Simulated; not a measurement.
# Heat capacity of CdF₂ from its phonons

CdF₂, cubic, space group Fm3̄m (No. 225), with a = 5.298 Å. The phonons behind the curve were computed with LDA from force constants that density-functional perturbation theory gave on 3 × 3 × 3 wavevectors (a plane-wave cutoff of 420 eV and 9 × 9 × 9 k-points), at the computed lattice constants.

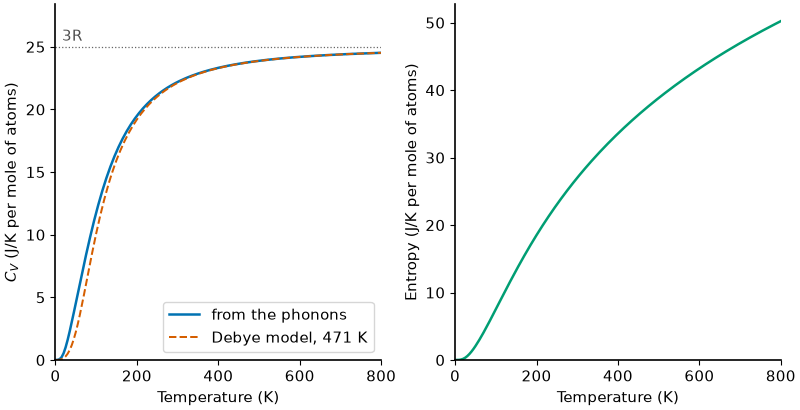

At 300 K the heat capacity is 22.2 J/K per mole of atoms, 89 % of the classical 3R = 24.9. It passes half of the classical value at 106 K. The highest phonon frequency is 410 cm⁻¹, which corresponds to 590 K: far below that temperature the stiffest modes are hardly excited. The dashed line is a Debye model with 471 K, taken from the second moment of the spectrum. It departs most near 60 K, where it is 2.5 J/K lower than the sum over the computed modes. The vibrational entropy at 300 K is 27.0 J/K per mole of atoms. All of this is harmonic, at constant volume.

Measured cost: 80 s on 4 threads of Arm Neoverse V1, shared host (DFPT phonons, LDA, CdF2, 3 atoms, k-mesh 9×9×9, cutoff 420 eV, q-mesh 3×3×3).
